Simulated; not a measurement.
**H on a two-dimensional sheet of WS₂: an adsorbate along a line and in height**

A grid of calculations on H on a two-dimensional sheet of WS₂ (3 atoms of substrate and one adsorbate in a 1 × 1 cell), to see where the energy is lowest and how it rises around there.

Program: an electronic-structure code. Level of theory: DFT PBE+D3(BJ), scalar-relativistic, plane waves, PAW. These are calculated values, not measurements.

32 further runs of the same task are left out: 32 set aside as unsound or not needed.

## 1. The system as given

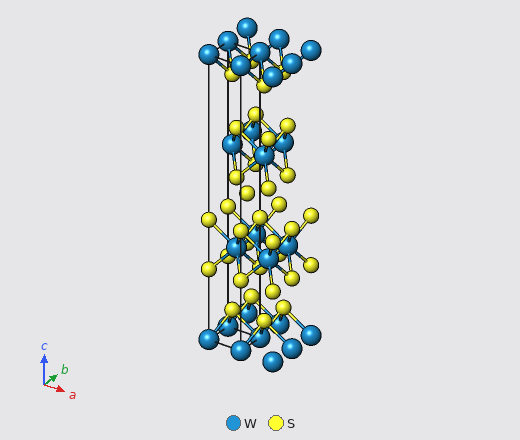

The starting structure, seen slightly off an axis (tungsten blue, sulfur yellow). 2×2×1 cells are drawn. Atoms on the faces are drawn again on the opposite ones. The cell drawn here is the conventional one.

As a file:

```xyz
3
Lattice="1.5786 0.9114 6.0396 -1.5786 0.9114 6.0396 0.0000 -1.8228 6.0396" Properties=species:S:1:pos:R:3 pbc="T T T"
W     0.0000    0.0000   -0.0119
S     0.0000    0.0000   13.6394
S     0.0000    0.0000   10.4939
```

It is the result of an earlier relaxation at this level (volume 17.38 Å³/atom; gap on the mesh: 0.92 eV).

## 2. Plan of the scan

Atoms count from 1 in the order of the input.

H is moved along a line over the surface and along the normal, above a rigid substrate.

First coordinate, position of H4 along the long diagonal of the hexagonal surface cell, from above S3: 9 values from 0.00 to 4.86 Å, periodic. Second coordinate, height of H4 above the plane of S3: 8 values from −0.30 to 3.11 Å.

Nothing else is relaxed. Points are written as (first, second).

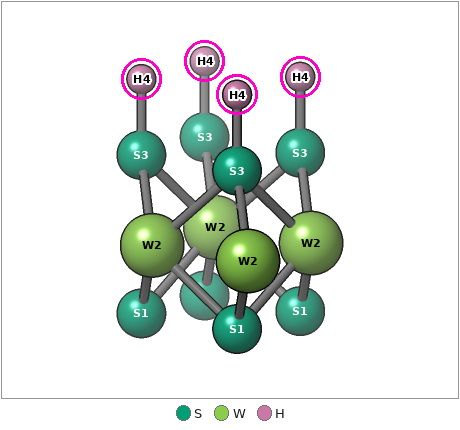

The geometry at (0.00 Å, 1.51 Å). Rings mark the moved atoms.

Of the runs on the grid, 8 are shown in the steps below; the others differ only in the two coordinates.

## 3. Grid point (0.00 Å, 1.51 Å)

A dipole layer in the vacuum cancels the field that periodic copies would set up if the slab's two faces differ.

input.yaml reads:

```yaml
crystal:
  lattice:
    - [3.1595457183, 0.0, 0.0]
    - [-1.5797728592, 2.7362468565, 0.0]
    - [0.0, 0.0, 20.1521286713]
  atoms:
    - { symbol: S, position: [0.3333333333, 0.6666666667, 0.1984901975] }
    - { symbol: W, position: [0.6666666667, 0.3333333333, 0.2766985241] }
    - { symbol: S, position: [0.3333333333, 0.6666666667, 0.3549068581] }
    - { symbol: H, position: [0.3333333333, 0.6666666667, 0.4298369077], spin: 1.0 }
basis:
  ecutwfc: 420
kpoints:
  mp_grid: { grid: [9, 9, 1] }
hamiltonian:
  xc: pbe
  pseudopotentials: { kind: paw, paw: { folder: soft_1 } }
  dispersion: d3bj
scf:
  occupations: { method: gaussian, width: 0.05 }
output:
  forces: true
  eigenvalues: true
  populations: true
magnetization:
  spin_polarized: true
efield:
  axis: 3
  dipole_correction: true
  ramp_width: 0.04
```

Command:

```console
$ dft run input.yaml --threads 1 --pin off --max-ram 3072MiB --backend cpu --events-out ev --progress --plain --runs-dir out
```

The log of the run, cut to the lines that bear on the results:

```text
Warning: RAYON_NUM_THREADS=1 ignored (pool sized by the plan → 1); use --threads N
[...]
Pseudopotentials: kind: paw
Pseudopotential: S, paw, valence charge 6, recommended cutoff 420 eV (normal), <dir>
Pseudopotential: W, paw, valence charge 14, recommended cutoff 420 eV (normal), <dir>
Pseudopotential: H, paw, valence charge 1, recommended cutoff 420 eV (normal), <dir>
Functional definition: PBE
[...]
Crystal: 4 atoms, lattice volume = 174.221 Å³
Basis set: ecut = 420 eV, 3367 PW (Γ), exchange–correlation on 48×48×270 points (8 copies of the dense FFT grid, shifted against one another)
Bands: 18, of which v1, the nominal top of the filled ones, is band 14 counted from 1 (13 counted from 0)
Symmetry: 6 space group operations
k-points: 12 of 81 (time reversal used)
[...]
Starting moments: Σ|m| = 1 μB on 1 of 4 sites
[...]
WARN: the starting moments were not kept: the SCF closed with an absolute magnetisation of 2.9e-4 μB, where they sum to 1 μB in size (1 site). That is at most 0.1 of that sum. Measured as dr2_m measures the in/out step, that magnetisation stands 1.1e-8 eV from none, at or under the [...]
Work function:   Φ+ = 3.6911 eV   Φ− = 4.5697 eV
Levels:          The Fermi level and band energies are counted from a zero that moves with the ramp; work functions are not
[...]
--- Forces (eV/Å), atoms counted from 1 ---
  atom   1  S     -0.00000000     0.00000000    -0.37783277
  atom   2  W     -0.00000000    -0.00000000    -0.07545156
  atom   3  S      0.00000000     0.00000000     0.99292067
  atom   4  H     -0.00000000     0.00000000    -0.53963431
[...]
--- Band table (eV; the first three rows and the last of 24) ---
  k-point 0 ↑: bands = ["-74.1140", "-38.4595", "-38.1984", "-38.1984", "-15.7170", "-13.8526", "-8.1381", "-4.5071", "-3.2282", "-3.2282", "-1.9865", "-1.9865", "-1.0510", "2.1461", "2.2252", "2.2252", "2.7767", "2.7767"]
[...]
--- Löwdin populations: 4 sites ---
  site symbol       q [e]    m [muB]
     0      S      6.0699     0.0000
     1      W     13.6633     0.0001
     2      S      5.9764     0.0000
     3      H      0.9882     0.0001
  spilling = 0.011195 (of n_electrons = 27.000000)
```

It took 23 s on 1 thread of Arm Neoverse V2, shared host; peak memory 0.38 GiB.

Read from this run: work function 3.69 eV (top face), 4.57 eV (bottom face); dipole along +c 0.042 e·Å per cell.

## 4. Grid point (0.00 Å, 3.11 Å)

Edit input.yaml of step 3 so:

```diff
@@ -9,3 +9,3 @@
     - { symbol: S, position: [0.3333333333, 0.6666666667, 0.3549068581] }
-    - { symbol: H, position: [0.3333333333, 0.6666666667, 0.4298369077], spin: 1.0 }
+    - { symbol: H, position: [0.3333333333, 0.6666666667, 0.5092329867], spin: 1.0 }
 basis:
```

Command:

```console
$ dft run input.yaml --threads 1 --pin off --max-ram 3072MiB --backend cpu --events-out ev --progress --plain --runs-dir out
```

The log of the run, cut to the lines that bear on the results:

```text
[...]
this state was not tested for a lower state beside it, because the mixer in use, unlike msr1, does not test its closes by its own steps (another_mixer; see scf.mixing.algorithm and scf.lower_state_search)
SCF converged after 13 iterations
Magnetization: 1.0000 μB (14.0000 up, 13.0000 down)
Absolute magnetization: 1.0056 μB (∫|ρ↑−ρ↓|, with the PAW one-centre terms)
[...]
  k-point 0 ↑: bands = ["-74.4288", "-38.6960", "-38.5170", "-38.5170", "-15.3117", "-13.6759", "-6.9151", "-3.5517", "-3.2925", "-3.2925", "-2.4470", "-2.0457", "-2.0457", "-0.5380", "2.4613", "2.4613", "2.5925", "2.5925"]
[...]
--- Löwdin populations: 4 sites ---
  site symbol       q [e]    m [muB]
     0      S      6.0930     0.0006
     1      W     13.5743     0.0074
     2      S      6.0887     0.0048
     3      H      1.0032     0.9848
  spilling = 0.008919 (of n_electrons = 27.000000)
```

It took 12 s on 1 thread of Arm Neoverse V2, shared host; peak memory 0.37 GiB.

From the log: gap on the mesh 1.92 eV; ionisation potential 5.81 eV (top face), 5.69 eV (bottom face); electron affinity 3.90 eV (top face), 3.77 eV (bottom face); dipole along +c -0.006 e·Å per cell.

## 5. Point (0.61 Å, 0.61 Å)

Edit input.yaml of step 4 so:

```diff
@@ -9,3 +9,3 @@
     - { symbol: S, position: [0.3333333333, 0.6666666667, 0.3549068581] }
-    - { symbol: H, position: [0.3333333333, 0.6666666667, 0.5092329867], spin: 1.0 }
+    - { symbol: H, position: [0.4444444444, 0.5555555556, 0.3851766132], spin: 1.0 }
 basis:
```

Command:

```console
$ dft run input.yaml --threads 1 --pin off --max-ram 3072MiB --backend cpu --events-out ev --progress --plain --runs-dir out
```

The log of the run:

```text
[... 51 lines left out ...]
SCF 1 converged in 17 iterations: F = -12199.001223 eV  dr2 = 3.07e-11
WARN: the starting moments were not kept: the SCF closed with an absolute magnetisation of 3.5e-5 μB, where they sum to 1 μB in size (1 site). That is at most 0.1 of that sum. Measured as dr2_m measures the in/out step, that magnetisation stands 2.6e-10 eV from none, at or under the dr2_threshold of 1.0e-7 eV: it is no larger than a step whose dr2_m would equal this threshold. The system may hold no moment; this SCF shows only that its start led to no more than that. To try another start: raise the starting moments (crystal.atoms[].spin, magnetization.per_species, magnetization.initial_magnetization, or on a non-collinear deck that types none of these the spinor_matrix: blocks that start its atoms; where the total moment is fixed, keep their sum and leave initial_magnetization as it is; typed ones take the place of any that the run laid by itself, positive ones on a crystal's lanthanoids without a Hubbard term where scf.initial_density.shell_occupations: [] is typed) or, if the notice of its spin-set hold's release reads "site moments contracting" or "site moments show no strong build", lengthen the hold (scf.mixing.spin_hold: { on: { confirm: 4 } }). Each may lead to a state that holds a moment. A second SCF, from the converged charge density, with the starting moments and any scf.initial_density.shell_occupations laid on it anew, would have followed, and was not run: the deck does not ask for one (magnetization.retry_lost_moments is false, the default). To let it run, set magnetization.retry_lost_moments: true and run the deck again, where that key's refused combinations let it; where memory then withholds it, that run's warning says so.
this state was not tested for a lower state beside it, because the mixer in use, unlike msr1, does not test its closes by its own steps (another_mixer; see scf.mixing.algorithm and scf.lower_state_search)
SCF converged after 17 iterations
Magnetization: 0.0000 μB (13.5000 up, 13.5000 down)
Absolute magnetization: 0.0000 μB (∫|ρ↑−ρ↓|, with the PAW one-centre terms)
Spin contamination: 0.0000 ħ² per cell (⟨S²⟩ above its minimum at these occupations)
Per-site moments (μB) at R_I (Å): [(-7.371988329957062e-7, 0.9944206325825955), (1.9964917317976913e-5, 0.9944206325825955), (4.3982352884477e-8, 0.35528457820189563), (6.086346595703042e-7, 0.35528457820189563)]
Free energy (F): -12199.001223 eV
Harris-Foulkes:  -12199.001223 eV  (|F-HF|=1.15e-8)
Internal energy: -12198.999129 eV  (E = F + TS)
E sigma→0 (E₀):  -12199.000176 eV
Entropy (-TS):   -0.002094 eV (-0.523 meV/atom)
Fermi energy:    1.590482 eV
Dipole field:    D = 0.075792 V/Å  (p = 0.072973 e·Å, saw-weighted, corrected)
Work function:   Φ+ = 2.8141 eV   Φ− = 4.3414 eV
Levels:          The Fermi level and band energies are counted from a zero that moves with the ramp; work functions are not
--- Per-component energies (eV) ---
  E_band       = -493.034605
  E_kinetic    = 669.499533
  E_local      = -16947.832387  (includes V_loc(G=0)·N_el)
  E_nonlocal   = 48.064144
  E_hartree    = 8168.305390
  E_xc         = -460.014059
  E_vxc        = -415.452621  (∫ρ·V_xc dr)
  E_paw        = -9797.545081  (= ΣΔE_a)
  E_vpaw       = -184.386198  (= ΣTr[D̂ρ^β])
  E_aug_tail   = -0.001938  (compensation charges beyond the density's cutoff)
  E_efield     = 0.002765  (sawtooth field / dipole correction)
  E_vefield    = 0.463994  (∫n·V_field dr)
  E_ewald      = 6121.565976
  E_disp       = -1.043470  (pairwise vdW)
  E_smearing   = -0.002094  (= −TS)
  E_closure    = -0.000000  (closes the sum)
  Σ components = -12199.001223   (vs F -12199.001223, Δ=0.00e0)
--- Forces (eV/Å), atoms counted from 1 ---
  atom   1  S      0.20861750    -0.12044537     0.03088043
  atom   2  W      0.53768451    -0.31043230    -2.24144406
  atom   3  S    -31.69675125    18.30012787   -33.94438408
  atom   4  H     30.95044669   -17.86924873    36.15493588
  max |Σ_I F_I| component: 1.18e-5 eV/Å
--- Band table (eV; the first three rows and the last of 50) ---
  k-point 0 ↑: bands = ["-73.6907", "-38.1027", "-37.7967", "-37.7646", "-17.6816", "-13.9415", "-9.0731", "-4.7061", "-3.1154", "-3.0260", "-2.0730", "-1.7564", "-0.5808", "1.1104", "2.0953", "2.9596", "3.0359", "3.5250"]
  k-point 1 ↑: bands = ["-73.6885", "-38.0967", "-37.8360", "-37.7776", "-17.5691", "-13.7931", "-8.9905", "-4.7792", "-3.5755", "-3.0974", "-2.2471", "-1.9721", "-0.5612", "1.0763", "1.9850", "2.6996", "3.1479", "3.8204"]
  k-point 2 ↑: bands = ["-73.6829", "-38.0850", "-37.9391", "-37.8018", "-17.2739", "-13.3880", "-8.8347", "-5.3372", "-4.1221", "-3.5685", "-2.5109", "-2.1212", "-0.8882", "1.0505", "1.9166", "2.7894", "3.5300", "4.5262"]
  k-point 24 ↓: bands = ["-73.6723", "-38.1881", "-37.9680", "-37.8806", "-16.5974", "-12.4758", "-9.3659", "-5.8501", "-5.3783", "-3.8998", "-3.8431", "-1.6438", "-1.2953", "2.6220", "2.8947", "3.4795", "4.2814", "4.8983"]
--- Löwdin populations: 4 sites ---
  site symbol       q [e]    m [muB]
     0      S      6.0498    -0.0000
     1      W     13.7153     0.0000
     2      S      5.9047     0.0000
     3      H      0.8916     0.0000
  spilling = 0.016241 (of n_electrons = 27.000000)
```

Wall time 31 s (1 thread of Arm Neoverse V2, shared host); peak memory 0.43 GiB.

Read from this run: work function 2.81 eV (top face), 4.34 eV (bottom face); dipole along +c 0.073 e·Å per cell.

## 6. The run at (0.61 Å, 2.41 Å)

Edit input.yaml of step 5 so:

```diff
@@ -9,3 +9,3 @@
     - { symbol: S, position: [0.3333333333, 0.6666666667, 0.3549068581] }
-    - { symbol: H, position: [0.4444444444, 0.5555555556, 0.3851766132], spin: 1.0 }
+    - { symbol: H, position: [0.4444444444, 0.5555555556, 0.4744972021], spin: 1.0 }
 basis:
```

Command:

```console
$ dft run input.yaml --threads 1 --pin off --max-ram 3072MiB --backend cpu --events-out ev --progress --plain --runs-dir out
```

The log of the run, cut to the lines that bear on the results:

```text
[...]
this state was not tested for a lower state beside it, because the mixer in use, unlike msr1, does not test its closes by its own steps (another_mixer; see scf.mixing.algorithm and scf.lower_state_search)
SCF converged after 13 iterations
Magnetization: 1.0000 μB (14.0000 up, 13.0000 down)
Absolute magnetization: 1.0129 μB (∫|ρ↑−ρ↓|, with the PAW one-centre terms)
[...]
  k-point 0 ↑: bands = ["-74.5852", "-38.8578", "-38.6760", "-38.6748", "-15.4886", "-13.8587", "-7.1622", "-3.9059", "-3.4612", "-3.4594", "-2.2201", "-2.2169", "-2.0500", "-0.4090", "2.2834", "2.2865", "2.4178", "2.4199"]
[...]
--- Löwdin populations: 4 sites ---
  site symbol       q [e]    m [muB]
     0      S      6.0918     0.0034
     1      W     13.5783     0.0392
     2      S      6.0661     0.0289
     3      H      1.0220     0.9216
  spilling = 0.008951 (of n_electrons = 27.000000)
```

Wall time 21 s (1 thread of Arm Neoverse V2, shared host); peak memory 0.43 GiB.

From the log: gap on the mesh 1.60 eV; ionisation potential 5.98 eV (top face), 5.48 eV (bottom face); electron affinity 4.38 eV (top face), 3.87 eV (bottom face); dipole along +c -0.024 e·Å per cell.

## 7. The run at (1.82 Å, 1.51 Å)

Edit input.yaml of step 6 so:

```diff
@@ -9,3 +9,3 @@
     - { symbol: S, position: [0.3333333333, 0.6666666667, 0.3549068581] }
-    - { symbol: H, position: [0.4444444444, 0.5555555556, 0.4744972021], spin: 1.0 }
+    - { symbol: H, position: [0.6666666667, 0.3333333333, 0.4298369077], spin: 1.0 }
 basis:
```

Command:

```console
$ dft run input.yaml --threads 1 --pin off --max-ram 3072MiB --backend cpu --events-out ev --progress --plain --runs-dir out
```

The log of the run, cut to the lines that bear on the results:

```text
Warning: RAYON_NUM_THREADS=1 ignored (pool sized by the plan → 1); use --threads N
[...]
[... 5 set-up lines as earlier in the session ...]
[...]
Crystal: 4 atoms, lattice volume = 174.221 Å³
[...]
--- Band table (eV; the first three rows and the last of 24) ---
  k-point 0 ↑: bands = ["-74.5229", "-38.8117", "-38.6209", "-38.6209", "-15.5294", "-13.9185", "-7.4625", "-4.1418", "-3.4382", "-3.4382", "-2.2052", "-2.2052", "-1.3654", "0.6357", "2.2712", "2.2712", "2.4351", "2.4351"]
[...]
--- Löwdin populations: 4 sites ---
  site symbol       q [e]    m [muB]
     0      S      6.0882     0.0097
     1      W     13.5860     0.1324
     2      S      6.0537     0.0358
     3      H      1.0212     0.8024
  spilling = 0.009298 (of n_electrons = 27.000000)
```

It took 14 s on 1 thread of Arm Neoverse V2, shared host; peak memory 0.38 GiB.

This gives gap on the mesh 0.22 eV (a mesh can miss band crossings, so it may be none); dipole along +c -0.016 e·Å per cell.

(Continued in part 2 of 3.)
